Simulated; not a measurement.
# Structure of NaAl₁₁O₁₇

NaAl₁₁O₁₇ (space group R3m, No. 160); a = 5.612 Å and c = 33.934 Å. The picture shows the structure after relaxing cell and atoms with PBEsol.

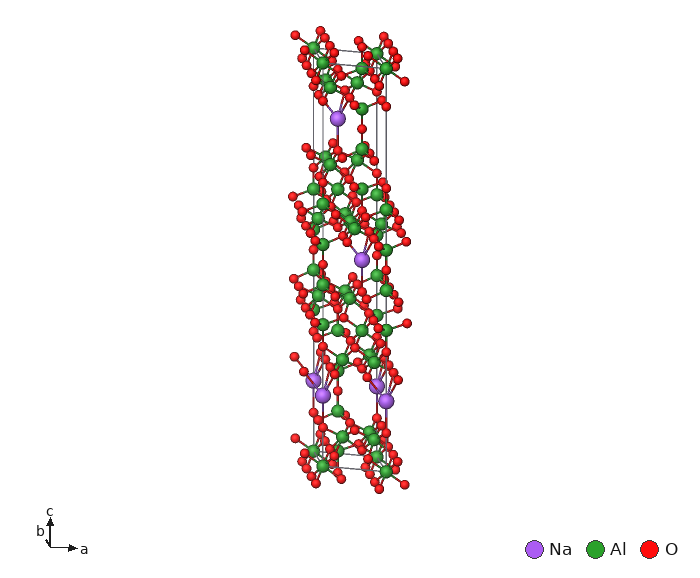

Thin lines mark the conventional cell. Atoms beyond the cell are drawn where they complete the neighbours of those inside.

Each Na has four O neighbours, 2.60–2.69 Å away. Of the 33 Al atoms in the cell, 21 have six O neighbours, 1.81–2.04 Å away, at the corners of a distorted octahedron. The other 12 have four O neighbours, 1.69–1.83 Å away, at the corners of a tetrahedron. The bonds link all atoms into one three-dimensional net.

The conventional cell holds 3 formula units in 925.6 Å³, which makes a density of 3.19 g/cm³. The run says nothing on whether this crystal structure is the stable one.

Cost of the run (cell relaxation, PBEsol, NaAl11O17, 29 atoms, k-mesh 6×6×6, cutoff 420 eV): 3 min of wall time on 4 threads of Arm Neoverse V1, shared host.
